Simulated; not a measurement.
# CaO (Fm-3m): Br_O, q = 0, part 2 of 2

Aim: the structure, spin and electronic states of Br_O in CaO (Fm-3m) with charge 0. The model is a cell of 54 host atoms with 1 O taken out and 1 Br put in.

Plane-wave PAW DFT, r2SCAN; relaxation and single points of a defect supercell.

So far: Starting point; Geometry, r2SCAN.

### Step 2. Geometry, r2SCAN (continued)

Level of this step: plane-wave PAW DFT, r2SCAN; relaxation of all atoms of a defect supercell; PAW set soft_1.

Relaxation path:

| step | energy less that of the first step (eV) | largest force component (eV/Å) |
| --- | --- | --- |
| 1 | 0.0000 | 5.6041 |
| 2 | -3.0013 | 1.3245 |
| 3 | -3.4231 | 0.1443 |
| 4 | -3.4327 | 0.0859 |
| 5 | -3.4338 | 0.0474 |
| 6 | -3.4354 | 0.0066 |
| 7 | -3.4354 | 0.0065 |
| 8 | -3.4355 | 0.0043 |
| 9 | -3.4355 | 0.0059 |
| 10 | -3.4352 | 0.0420 |
| 11 | -3.4357 | 0.0127 |
| 12 | -3.4360 | 0.0201 |
| 13 | -3.3216 | 0.3051 |
| 14 | -3.4363 | 0.0231 |
| 15 | -3.4347 | 0.0492 |
| 16 | -3.4373 | 0.0208 |
| 17 | -3.4371 | 0.0376 |
| 18 | -3.4377 | 0.0083 |
| 19 | -3.4377 | 0.0070 |

Relaxation steps 10, 13, 15, 17 were tried and not accepted.

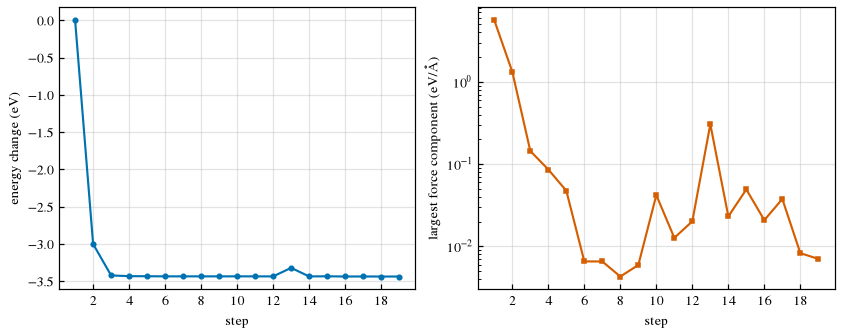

Energy and largest force along the relaxation.

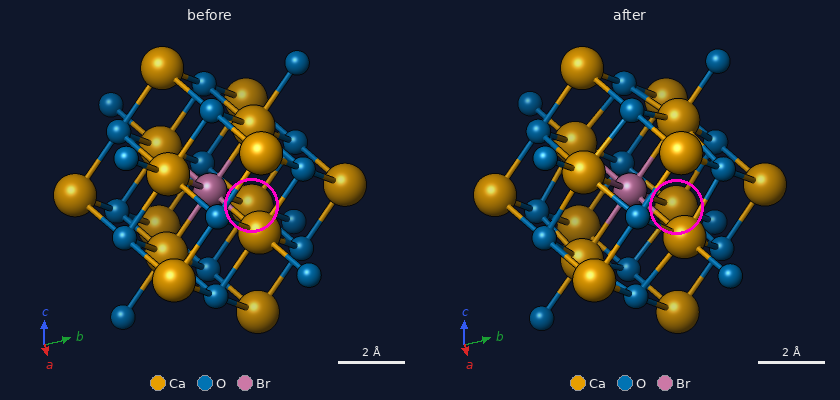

Before and after: the atoms that start within 5 Å of the centre. Ca33, which moves most, is ringed if it is among them.

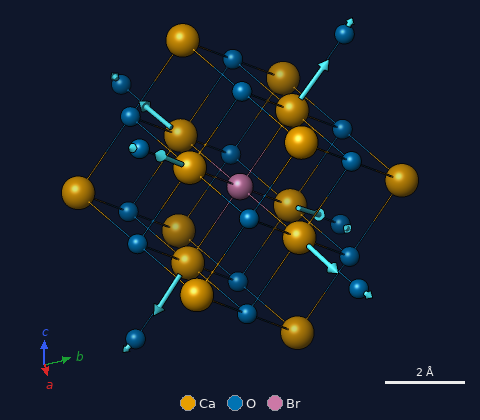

Displacements in the relaxation from the typed sites near the centre, exaggerated, the mean shift taken out; the longest in the cell stands for 0.24 Å.

The atoms that moved most (Å, from the sites as typed, ahead of the random displacement, the mean shift of all atoms taken out):

| atom | dx | dy | dz | length |
| --- | --- | --- | --- | --- |
| Ca33 | 0.007 | -0.244 | -0.002 | 0.245 |
| Ca29 | -0.002 | 0.007 | -0.244 | 0.244 |
| Ca51 | -0.007 | 0.002 | 0.244 | 0.244 |
| Ca47 | 0.002 | 0.244 | -0.007 | 0.244 |
| Ca35 | 0.244 | -0.007 | 0.002 | 0.244 |
| Ca45 | -0.244 | -0.002 | 0.007 | 0.244 |
| O14 | -0.005 | -0.052 | 0.006 | 0.053 |
| O6 | 0.006 | -0.005 | -0.052 | 0.053 |

The largest force component ends at 0.0070 eV/Å, within the tolerance of 0.02 eV/Å. The energy fell by 3.44 eV, counted from the randomly displaced start.

Neighbours of Br28 at the end:

| atom | distance (Å) |
| --- | --- |
| Ca35 | 2.642 |
| Ca45 | 2.642 |
| Ca33 | 2.642 |
| Ca51 | 2.642 |
| Ca29 | 2.642 |
| Ca47 | 2.642 |
| O16 | 3.396 |
| O44 | 3.396 |
| O24 | 3.396 |
| O26 | 3.397 |
| O22 | 3.397 |
| O30 | 3.397 |
| O34 | 3.397 |
| O10 | 3.397 |
| O46 | 3.397 |
| O12 | 3.400 |

### Step 3. Levels and charges at this geometry

The relaxed structure is kept and the sampling changed to a 2×2×2 shifted mesh. This run also reports how far each state near the gap is spread, and the spin density at the nuclei.

The sampling is now a 2×2×2 shifted mesh.

File q0_M1.point/input.yaml:

```yaml
crystal:
  checkpoint: "../q0_M1.relax.run"
  host: checkpoint
basis:
  ecutwfc: 500
  xc_grid: 2
hamiltonian:
  xc: r2scan
  pseudopotentials: { kind: paw, paw: { folder: soft_1 } }
kpoints:
  mp_grid: { grid: [2, 2, 2], shift: [0.5, 0.5, 0.5] }
magnetization:
  spin_polarized: true
  initial_magnetization: 1
  spin_locking: { lock_magnetization: hard }
scf:
  occupations: { method: fermi_dirac, width: 0.01 }
  max_iter: 80
output:
  forces: true
  eigenvalues: true
  charged_corrections:
    epsilon: 3.85
    static_epsilon: 16.67
    defect_position: [0.5, 0.5, 0.5]
  eigenstates: { localisation: true }
  populations: true
  efg: {}
checkpoint:
  read: "../q0_M1.relax.run"
  write: "../q0_M1.point.run"
  compress: false
  write_wavefunctions: false
  write_every: 100000
```

On the command line:

```console
dft run input.yaml --threads 4 --pin off --max-ram 7536MiB --backend cpu --events-out ev --progress --plain --runs-dir out
```

Numbers of over 12 decimals in the logs are rounded to 6 here.

The log of the run:

```text
[...]
crystal.checkpoint: the structure is that of <dir>, a `relax` run, at its step 19: its result, under r2scan at a charge of 0 e; 54 atoms read, 0 with a starting moment; crystal.structure_sha256 for this input is
[...]
Crystal: 54 atoms, lattice volume = 744.345 Å³
Basis set: ecut = 500 eV, 18883 PW (Γ), exchange–correlation on 150×150×150 points (8 copies of the dense FFT grid, shifted against one another)
Bands: 271, of which v1, the nominal top of the filled ones, is band 217 counted from 1 (216 counted from 0)
Symmetry: 1 space group operations
[...]
k-points: 4 of 8 (time reversal used)
[...]
Stability of the state it starts from, as read at its close in the collinear treatment: not read, because the mixer in use, unlike msr1, does not test its closes by its own steps (another_mixer); its run was given moments
Starting moments: Σ|m| = 1 μB on 54 of 54 sites; this step starts from the density that it was given
[...]
SCF iter  10: F=-66860.955412 eV  HF=-66860.955412 eV  |F-HF|=2.59e-9  |Δ(HF+E_count)|=   8.50e-9  Δρ=5.94e-7 (↑5.79e-7 ↓5.94e-7)  dr2=3.96e-9  dr2_τ=1.99e-10  dr2_m=3.76e-11  M=1.000 μB ∫|m|=1.114 μB  ethr=4.91e-12  ⟨swp⟩=2.5  Hψ=3937  notcnv=0
SCF 1 converged in 10 iterations: F = -66860.955412 eV  dr2 = 3.96e-9
[...]
this state was not tested for a lower state beside it, because the mixer in use, unlike msr1, does not test its closes by its own steps (another_mixer; see scf.mixing.algorithm and scf.lower_state_search)
SCF converged after 10 iterations
Magnetization: 1.0000 μB (217.0000 up, 216.0000 down)
Absolute magnetization: 1.1152 μB (∫|ρ↑−ρ↓|, with the PAW one-centre terms)
[...]
Per-site moments (μB) at R_I (Å): [(0.010521, 0.967509), (-0.000859544, 0.988054), (0.014039, 0.982912), [... 51 left out ...]
Free energy (F): -66860.955412 eV
[...]
Internal energy: -66860.953092 eV  (E = F + TS)
E sigma→0 (E₀):  -66860.954252 eV
Entropy (-TS):   -0.002319 eV (-0.043 meV/atom)
Fermi energy:    12.114290 (↑ 12.201554, ↓ 9.801679) eV
[...]
--- Forces (eV/Å), atoms counted from 1 ---
  atom   1  Ca    -0.00162505     0.00052319     0.00067212
  atom   2  O      0.00099404     0.00275063     0.00050365
  [... 7 atoms left out ...]
  atom  10  O      0.03134291    -0.04418457     0.01762081
  [... 5 atoms left out ...]
  atom  16  O      0.00851668    -0.00967545     0.00176901
  [... 9 atoms left out ...]
  atom  26  O     -0.04597454     0.01694020     0.03233791
  [... 1 atom left out ...]
  atom  28  Br    -0.00031401     0.00103877    -0.00027862
  atom  29  Ca     0.03084743    -0.06318572     0.04290918
  [... 3 atoms left out ...]
  atom  33  Ca    -0.06667452     0.04144986     0.03011384
  [... 1 atom left out ...]
  atom  35  Ca    -0.03422518     0.06669880    -0.03078613
  [... 9 atoms left out ...]
  atom  45  Ca     0.03571779     0.02907242    -0.06394725
  [... 1 atom left out ...]
  atom  47  Ca    -0.02873259    -0.04159734     0.06378822
  [... 3 atoms left out ...]
  atom  51  Ca     0.06446539    -0.02960732    -0.04281307
  [... 3 atoms left out ...]
  max |Σ_I F_I| component: 2.41e-2 eV/Å
--- PAW observables at the nuclei: V_zz in 10²¹ V/m², potentials from the cell's mean, atoms counted from 1 ---
  [... 18 lines on atoms farther from the defect left out ...]
  atom  10  O  V_zz =    +0.431156   η = 0.2082   by run symmetry: allowed
            electrostatic potential = -625.078027 V   contact ρ = 2155.193625 e/Å³   contact ρ_s (e/Å³): all electrons -0.009449, valence -0.013563
  [... 10 lines on atoms farther from the defect left out ...]
  atom  16  O  V_zz =    +0.384017   η = 0.0874   by run symmetry: allowed
[...]
atom  26  O  V_zz =    +0.428229   η = 0.2049   by run symmetry: allowed
[...]
atom  28  Br V_zz =    -0.144213   η = 0.0953   by run symmetry: allowed
[...]
atom  29  Ca V_zz =    -1.170508   η = 0.0825   by run symmetry: allowed
[...]
atom  33  Ca V_zz =    -1.170073   η = 0.0804   by run symmetry: allowed
[...]
atom  35  Ca V_zz =    -1.166343   η = 0.0831   by run symmetry: allowed
[...]
atom  45  Ca V_zz =    -1.166433   η = 0.0866   by run symmetry: allowed
[...]
atom  47  Ca V_zz =    -1.168705   η = 0.0851   by run symmetry: allowed
[...]
atom  51  Ca V_zz =    -1.170737   η = 0.0819   by run symmetry: allowed
[...]
--- Band table (eV; the first three rows and the last of 8) ---
[...]
[... further k-points left out ...]
--- Löwdin populations: 54 sites ---
  site symbol       q [e]    m [muB]
     0     Ca      8.3229     0.0007
     1      O      7.3638    -0.0018
  [... 7 atoms left out ...]
     9      O      7.3636    -0.0017
  [... 5 atoms left out ...]
    15      O      7.3649    -0.0021
  [... 9 atoms left out ...]
    25      O      7.3636    -0.0017
  [... 1 atom left out ...]
    27     Br      7.5945    -0.0015
    28     Ca      8.3340     0.0010
  [... 3 atoms left out ...]
    32     Ca      8.3340     0.0010
  [... 1 atom left out ...]
    34     Ca      8.3340     0.0010
  [... 9 atoms left out ...]
    44     Ca      8.3340     0.0010
  [... 1 atom left out ...]
    46     Ca      8.3340     0.0010
  [... 3 atoms left out ...]
    50     Ca      8.3340     0.0010
  [... 3 atoms left out ...]
  spilling = 0.020485 (of n_electrons = 433.000000)
```

It took 4.1 min on 4 threads of Arm Neoverse V1, shared host; peak memory 5.3 GiB; 16 min of CPU time.

The column dr2 measures how far the density is from self-consistency, as an energy; F and HF (Harris–Foulkes) agree once it is small.

Under r2SCAN at a 2×2×2 shifted mesh the largest force component on this structure is 0.07 eV/Å.

States next to the filling edge at the first k-point, on the run's own zero (eigenstates.tsv). The participation number counts the atoms that a state is spread over, of 54; bands count from 0.

| spin | band | energy (eV) | occupation | participation | largest share on | share |
| --- | --- | --- | --- | --- | --- | --- |
| down | 210 | 7.294 | 1.00 | 20.1 | O8 | 0.08 |
| down | 211 | 7.305 | 1.00 | 21.0 | O2 | 0.09 |
| down | 212 | 7.306 | 1.00 | 21.1 | O2 | 0.09 |
| down | 213 | 7.425 | 1.00 | 24.1 | O2 | 0.06 |
| down | 214 | 7.564 | 1.00 | 25.4 | O2 | 0.06 |
| down | 215 | 7.565 | 1.00 | 25.3 | O2 | 0.06 |
| down | 216 | 12.242 | 0.00 | 45.4 | Ca29 | 0.03 |
| down | 217 | 12.262 | 0.00 | 45.7 | Ca29 | 0.03 |
| down | 218 | 12.339 | 0.00 | 43.5 | Br28 | 0.04 |
| down | 219 | 12.697 | 0.00 | 44.5 | Ca29 | 0.03 |
| down | 220 | 12.707 | 0.00 | 44.7 | Ca45 | 0.03 |
| up | 211 | 7.305 | 1.00 | 21.0 | O2 | 0.09 |
| up | 212 | 7.306 | 1.00 | 21.1 | O2 | 0.09 |
| up | 213 | 7.424 | 1.00 | 24.1 | O2 | 0.06 |
| up | 214 | 7.566 | 1.00 | 25.4 | O2 | 0.06 |
| up | 215 | 7.567 | 1.00 | 25.3 | O2 | 0.06 |
| up | 216 | 12.186 | 0.82 | 45.4 | Ca29 | 0.03 |
| up | 217 | 12.217 | 0.17 | 45.6 | Ca29 | 0.03 |
| up | 218 | 12.296 | 0.00 | 43.3 | Br28 | 0.04 |
| up | 219 | 12.642 | 0.00 | 44.5 | Ca29 | 0.03 |
| up | 220 | 12.663 | 0.00 | 44.7 | Ca45 | 0.03 |
| up | 221 | 12.882 | 0.00 | 43.7 | Ca21 | 0.03 |

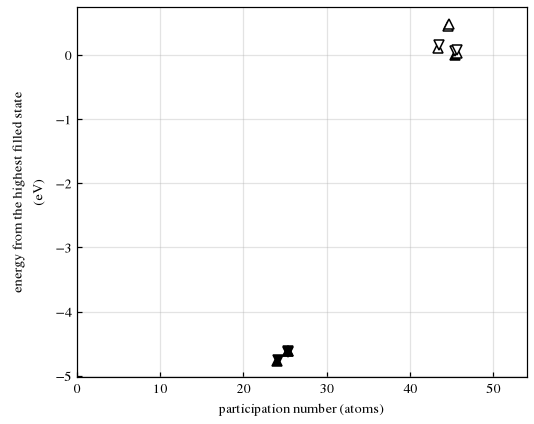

States next to the filling edge at the first k-point: energy against spread. Filled marks are occupied, open marks empty; triangles up and down are the spins.

Valence electrons by atom (Löwdin), nearest atoms first, with the excess over far atoms of the same element, which can also hold differences between inequivalent host sites (the log counts sites from 0):

| atom | distance from the centre (Å) | electrons | excess |
| --- | --- | --- | --- |
| Br28 | 0.00 | 7.595 | - |
| Ca33 | 2.64 | 8.334 | 0.001 |
| Ca35 | 2.64 | 8.334 | 0.001 |
| Ca51 | 2.64 | 8.334 | 0.001 |
| Ca45 | 2.64 | 8.334 | 0.001 |
| Ca29 | 2.64 | 8.334 | 0.001 |
| Ca47 | 2.64 | 8.334 | 0.001 |
| O16 | 3.39 | 7.365 | -0.002 |

The atoms' spheres hold 0.34 of the 1 μB, none over 0.02 μB.

Contact couplings A = (2/3) μ0 ge μB gN μN ρs / (2S h), for each element's most abundant magnetic isotope:

| atom | isotope | distance from the centre (Å) | contact spin density (e/Å³) | A (MHz) |
| --- | --- | --- | --- | --- |
| Br28 | 79Br | 0.00 | -0.180 | -30.0 |
| Ca29 | 43Ca | 2.64 | -0.0398 | 1.8 |
| Ca33 | 43Ca | 2.64 | -0.0398 | 1.8 |
| Ca51 | 43Ca | 2.64 | -0.0398 | 1.8 |
| Ca35 | 43Ca | 2.64 | -0.0397 | 1.8 |
| Ca45 | 43Ca | 2.64 | -0.0397 | 1.8 |
| Ca47 | 43Ca | 2.64 | -0.0398 | 1.8 |
| Ca15 | 43Ca | 5.36 | -0.0345 | 1.5 |
| Ca23 | 43Ca | 5.36 | -0.0345 | 1.5 |
| Ca43 | 43Ca | 5.36 | -0.0345 | 1.5 |

From the caveats of place-levels on the r2SCAN run of this state at a 2×2×2 shifted mesh, each cut to its opening words:

- charge 0 (1 μB): its alignment with the host at atomic sites is doubtful: the cell is too small to show whether the defect's potential has decayed: take a larger one
- charge 0 (1 μB): its moments are held at its close (magnetization.spin_locking), by a field of 0.080 eV a Bohr magneton, and its energy and levels are of the state that this [...]
- charge 0 (1 μB): flagged: stability check not made

### Step 4. What came out

```json
{
  "charge": "0",
  "total moment": "1.00 μB, locked in the input",
  "energy gained in the first finished relaxation of this state as set up": "3.44 eV, from the randomly displaced start",
  "largest displacement from the ideal sites": "0.24 Å",
  "neighbours of Br28": "Ca 2.64, Ca 2.64, Ca 2.64, Ca 2.64, Ca 2.64, Ca 2.64 Å",
  "move of Br28 off its site": "0.00 Å",
  "states at the filling edge": "filled in part"
}
```

At charge 0 the cell relaxes by 3.44 eV from its start (a figure that depends in part on that start) in its first finished relaxation; after the last one (r2SCAN) atoms stand up to 0.24 Å from the ideal sites. place-levels (r2SCAN) holds charge 0 at 1 μB, and puts (+1/0) at 4.22 eV and (0/−1) at 4.25 eV (with band filling) above the valence top, with a gap of 4.20 eV. The energy fell by 3.438 eV from the randomly displaced start; against the sites as typed, Ca33 ends farthest off, by 0.24 Å, once the mean shift is taken out. Under r2SCAN at a 2×2×2 shifted mesh, some levels at the filling edge are filled in part, under a smearing of 0.01 eV. Under r2SCAN the spin or a carrier reads as spread out; as far as it is, those hyperfine couplings shrink as the cell grows and aren't those of a centre alone. What this leaves open: r2SCAN makes the gap too small and tends to spread out bound carriers.

[Logs are printed without paths, hosts, clocks, repeated set-up lines and the standing remarks that a program may print on its own settings, such as how far it seeks lower states.]

[Hosts, paths, dates, database ids (printed as entryN), source tags and the programs' standing remarks are cut or masked in the printed files.]

[A defect's name tells the site on which it was built; relaxed atoms can leave that site.]

[For some hosts the program warned that the k-mesh of the response run may be too coarse for force constants and the static dielectric constant; such warnings are not shown here.]
